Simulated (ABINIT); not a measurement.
TiW: optical-spectrum calculation (part 1 of 2)

TiW (2 atoms in the cell), computed with Kohn-Sham DFT of a periodic cell, LDA, PseudoDojo NC SR LDA v0.4.1 standard, no spin polarisation (ABINIT 10.8.3).

The structure derives from a Materials Project entry.

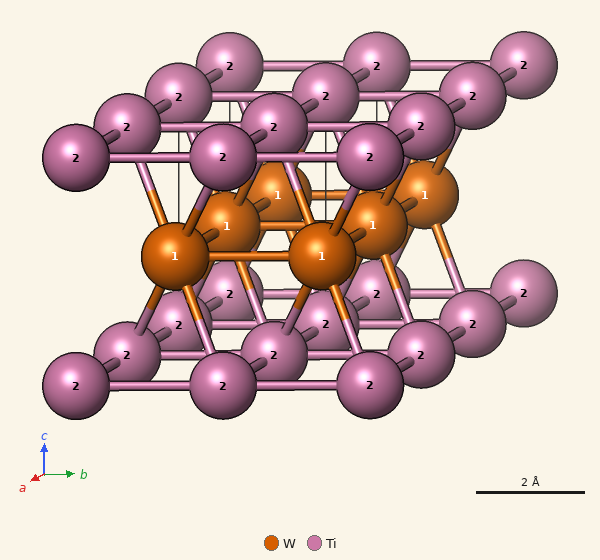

Fig. 1: The structure (ball-and-stick view of the cell of the calculation, repeated 3 × 2 × 1, seen slightly off an axis; atoms are numbered from 1 in the order of the input). An atom can appear more than once, as a periodic image. Near neighbours in the periodic cell (some may lie outside the picture): W has 4 Ti at 2.67 Å and 4 W at 2.73 Å; Ti has 4 Ti at 2.73 Å and 4 W at 2.67 Å.

### Input
```
ndtset 3

pp_dirpath "./"
pseudos "W.upf, Ti.upf"

acell 3*1.0 Angstrom
rprim
     1.5458267600    -2.2548571400     0.0000000000
     1.5458267600     2.2548571400     0.0000000000
     0.0000000000     0.0000000000     4.3520433600
ntypat 2
znucl 74 22
natom 2
typat 1 2
chkprim 0
chksymtnons 0
tolsym 1.0e-6
xred
            1/2            1/2            1/2
            0.0            0.0            0.0

ecut 1142.878222 eV
ecutsm 0.5

ngkpt 16 16 10
nshiftk 1
shiftk 0.0 0.0 0.0
istwfk *1

ixc 7

occopt 6
tsmear 0.2 eV

nstep 80

iomode 3
prteig 0
prtebands 0

nband1 17
tolvrs1 1.0e-12
prtden1 1
prtwf1 0
kptopt1 1

iscf2 -3
getden2 1
nband2 23
nbdbuf2 4
tolwfr2 1.0e-12
nstep2 120
prtden2 0
kptopt2 1

optdriver3 8
wfk_task3 "wfk_optics_fullbz"
getwfk3 2
nband3 19
kptopt3 1
prtevk3 1
inclvkb3 2
```

### File optic.abi
```
&FILES
 ddkfile_1 = 'runo_DS3_1_EVK.nc',
 ddkfile_2 = 'runo_DS3_2_EVK.nc',
 ddkfile_3 = 'runo_DS3_3_EVK.nc',
 wfkfile = 'runo_DS3_WFK.nc'
/
&PARAMETERS
 broadening = 0.007350,
 domega = 0.002,
 maxomega = 0.8,
 scissor = 0.000000,
 tolerance = 0.002
/
&COMPUTATIONS
 num_lin_comp = 3,
 lin_comp = 11,22,33,
 num_nonlin_comp = 0
/
```

Machine: 4 threads of Arm Neoverse V1, 24 GiB of memory available, shared host.

Command:
```bash
mpirun --bind-to none -np 4 abinit run.abi > log 2>&1
optic optic.abi > optic.log 2>&1
```

### The program's output
```
.Version 10.8.3 of ABINIT
 DATASET    1 : space group Cm m m (# 65); Bravais oC (1-face-center ortho.)
================================================================================
 Values of the parameters that define the memory need for DATASET  1.
     intxc =       0    ionmov =       0      iscf =       7    lmnmax =       8
     lnmax =       8     mgfft =      48  mpssoang =       4    mqgrid =    3001
     natom =       2  nloc_mem =       1    nspden =       1   nspinor =       1
    nsppol =       1      nsym =       8    n1xccc =    2501    ntypat =       2
    occopt =       6   xclevel =       1
       mpw =        2692          nfft =       49152          nkpt =         438
================================================================================
================================================================================

 DATASET    2 : space group Cm m m (# 65); Bravais oC (1-face-center ortho.)
================================================================================
 Values of the parameters that define the memory need for DATASET  2.
     intxc =       0    ionmov =       0      iscf =      -3    lmnmax =       8
     lnmax =       8     mgfft =      48  mpssoang =       4    mqgrid =    3001
     natom =       2  nloc_mem =       1    nspden =       1   nspinor =       1
    nsppol =       1      nsym =       8    n1xccc =    2501    ntypat =       2
    occopt =       6   xclevel =       1
       mpw =        2692          nfft =       49152          nkpt =         438
================================================================================
================================================================================

 DATASET    3 : space group Cm m m (# 65); Bravais oC (1-face-center ortho.)
================================================================================
 Values of the parameters that define the memory need for DATASET  3.
     intxc =       0    ionmov =       0      iscf =       7    lmnmax =       8
     lnmax =       8     mgfft =      48  mpssoang =       4    mqgrid =    3001
     natom =       2  nloc_mem =       1    nspden =       1   nspinor =       1
    nsppol =       1      nsym =       8    n1xccc =    2501    ntypat =       2
    occopt =       6   xclevel =       1
       mpw =        2692          nfft =       49152          nkpt =         438
================================================================================
================================================================================

--------------------------------------------------------------------------------
------------- Echo of variables that govern the present computation ------------
--------------------------------------------------------------------------------
 -outvars: echo values of preprocessed input variables --------
            acell      1.8897261259E+00  1.8897261259E+00  1.8897261259E+00 Bohr
              amu      1.83850000E+02  4.78800000E+01
          chkprim           0
      chksymtnons           0
             ecut      4.20000000E+01 Hartree
           ecutsm      5.00000000E-01 Hartree
           getden1          0
           getden2          1
           getden3          0
           getwfk1          0
           getwfk2          0
           getwfk3          2
             iscf1          7
             iscf2         -3
             iscf3          7
                       outvar_i_n : Printing only first  50 k-points.
              ixc           7
           jdtset        1    2    3
                       outvar_i_n : Printing only first  50 k-points.
         kptrlatt       16    0    0      0   16    0      0    0   10
          kptrlen      8.22417004E+01
            natom           2
            nband1         17
            nband2         23
            nband3         19
           nbdbuf1          0
           nbdbuf2          4
           nbdbuf3          0
           ndtset           3
            ngfft          32      32      48
             nkpt         438
            nstep1         80
            nstep2        120
            nstep3         80
             nsym           8
           ntypat           2
                       prtocc : prtvol=0, do not print more k-points.
                       prtocc : prtvol=0, do not print more k-points.
                       prtocc : prtvol=0, do not print more k-points.
           occopt           6
        optdriver1          0
        optdriver2          0
        optdriver3          8
           prtden1          1
           prtden2          0
           prtden3          1
        prtebands           0
           prteig           0
           prtevk1          0
           prtevk2          0
           prtevk3          1
            prtwf1          0
            prtwf2          1
            prtwf3          1
            rprim      1.5458267600E+00 -2.2548571400E+00  0.0000000000E+00
                       1.5458267600E+00  2.2548571400E+00  0.0000000000E+00
                       0.0000000000E+00  0.0000000000E+00  4.3520433600E+00
          spgroup          65
           tolsym      1.00000000E-06
           tolvrs1     1.00000000E-12
           tolvrs2     0.00000000E+00
           tolvrs3     0.00000000E+00
           tolwfr1     0.00000000E+00
           tolwfr2     1.00000000E-12
           tolwfr3     0.00000000E+00
           tsmear      7.34986444E-03 Hartree
            typat      1  2
         wfk_task1          0
         wfk_task2          0
         wfk_task3          7
                       outvars : Printing only first  50 k-points.
           xangst      1.5458267600E+00  0.0000000000E+00  2.1760216800E+00
                       0.0000000000E+00  0.0000000000E+00  0.0000000000E+00
            xcart      2.9211892145E+00  0.0000000000E+00  4.1120850192E+00
                       0.0000000000E+00  0.0000000000E+00  0.0000000000E+00
             xred      5.0000000000E-01  5.0000000000E-01  5.0000000000E-01
                       0.0000000000E+00  0.0000000000E+00  0.0000000000E+00
            znucl       74.00000   22.00000

================================================================================

 chkinp: Checking input parameters for consistency, jdtset=   1.

 chkinp: Checking input parameters for consistency, jdtset=   2.

 chkinp: Checking input parameters for consistency, jdtset=   3.

================================================================================
== DATASET  1 ==================================================================

--- !DatasetInfo
iteration_state: {dtset: 1, }
dimensions: {natom: 2, nkpt: 438, mband: 17, nsppol: 1, nspinor: 1, nspden: 1, mpw: 2692, }
cutoff_energies: {ecut:  42.0, pawecutdg:  -1.0, }
electrons: {nelect:   2.60000000E+01, charge:   0.00000000E+00, occopt:   6.00000000E+00, tsmear:   7.34986444E-03, }
meta: {optdriver: 0, ionmov: 0, optcell: 0, iscf: 7, paral_kgb: 0, }
...

 Exchange-correlation functional for the present dataset will be:
  LDA: Perdew-Wang 92 LSD fit to Ceperley-Alder data - ixc=7
  J.P.Perdew and Y.Wang, PRB 45, 13244 (1992)

 Real(R)+Recip(G) space primitive vectors, cartesian coordinates (Bohr,Bohr^-1):
 R(1)=  2.9211892 -4.2610624  0.0000000  G(1)=  0.1711632 -0.1173416  0.0000000
 R(2)=  2.9211892  4.2610624  0.0000000  G(2)=  0.1711632  0.1173416  0.0000000
 R(3)=  0.0000000  0.0000000  8.2241700  G(3)=  0.0000000  0.0000000  0.1215928
 Unit cell volume ucvol=  2.0473857E+02 bohr^3
 Angles (23,13,12)=  9.00000000E+01  9.00000000E+01  1.11134501E+02 degrees

 getcut: wavevector=  0.0000  0.0000  0.0000  ngfft=  32  32  48
         ecut(hartree)=     42.000   => boxcut(ratio)=   2.00060

--- Pseudopotential description ------------------------------------------------
- pspini: atom type   1  psp file is ./W.upf
  74.00000  14.00000  180309                  znucl, zion, pspdat
12 -1012 3 -1 1380                            pspcod,pspxc,lmax,lloc,mmax
     nproj     2     2     2     2

- pspini: atom type   2  psp file is ./Ti.upf
  22.00000  12.00000  180309                  znucl, zion, pspdat
12 -1012 2 -1 1568                            pspcod,pspxc,lmax,lloc,mmax
     nproj     2     2     2     0

   6.79112367E+02                                ecore*ucvol(ha*bohr**3)
--------------------------------------------------------------------------------

================================================================================

--- !BeginCycle
iteration_state: {dtset: 1, }
solver: {iscf: 7, nstep: 80, nline: 4, wfoptalg: 0, }
tolerances: {tolvrs: 1.00E-12, }
...

     iter   Etot(hartree)      deltaE(h)  residm     vres2
 ETOT  1  -135.17088800002    -1.352E+02 4.981E-01 7.813E+01
 ETOT  2  -135.03208908608     1.388E-01 1.255E-01 1.963E+03
 ETOT  3  -135.27038889764    -2.383E-01 1.668E-02 1.294E+01
 ETOT  4  -135.27332499162    -2.936E-03 2.244E-02 7.058E+00
 ETOT  5  -135.27418902763    -8.640E-04 7.182E-03 2.620E-01
 ETOT  6  -135.27422966489    -4.064E-05 1.956E-02 8.195E-04
 ETOT  7  -135.27423029570    -6.308E-07 5.192E-03 3.844E-03
 ETOT  8  -135.27423086617    -5.705E-07 1.340E-02 2.480E-05
 ETOT  9  -135.27423089321    -2.704E-08 3.954E-03 6.574E-06
 ETOT 10  -135.27423089840    -5.191E-09 6.467E-03 6.715E-07
 ETOT 11  -135.27423089939    -9.825E-10 2.207E-03 2.245E-08
 ETOT 12  -135.27423089957    -1.868E-10 3.908E-03 4.030E-08
 ETOT 13  -135.27423089962    -4.397E-11 1.521E-03 2.082E-10
 ETOT 14  -135.27423089962    -6.963E-12 2.919E-03 1.288E-10
 ETOT 15  -135.27423089963    -3.212E-12 9.733E-04 1.213E-11
 ETOT 16  -135.27423089963    -3.695E-13 1.925E-03 3.850E-12
 ETOT 17  -135.27423089963     1.137E-12 6.744E-04 5.819E-12
 ETOT 18  -135.27423089963    -2.444E-12 1.182E-03 2.080E-12
 ETOT 19  -135.27423089963     8.527E-14 5.421E-04 2.339E-12
 ETOT 20  -135.27423089963     6.821E-13 9.756E-04 1.906E-12
 ETOT 21  -135.27423089963     1.705E-13 4.379E-04 7.740E-12
 ETOT 22  -135.27423089963     1.052E-12 8.400E-04 3.795E-13

 At SCF step   22       vres2   =  3.79E-13 < tolvrs=  1.00E-12 =>converged.

 Cartesian components of stress tensor (hartree/bohr^3)
  sigma(1 1)= -3.38180507E-05  sigma(3 2)=  0.00000000E+00
  sigma(2 2)=  2.53179193E-05  sigma(3 1)=  0.00000000E+00
  sigma(3 3)= -1.34052784E-05  sigma(2 1)=  0.00000000E+00
```

Time and hardware: the ABINIT run behind this (2 atoms in its input) took 8.8 min (wall time) on 4 MPI ranks of Arm Neoverse V1. The machine was shared with other jobs, which can slow a run.
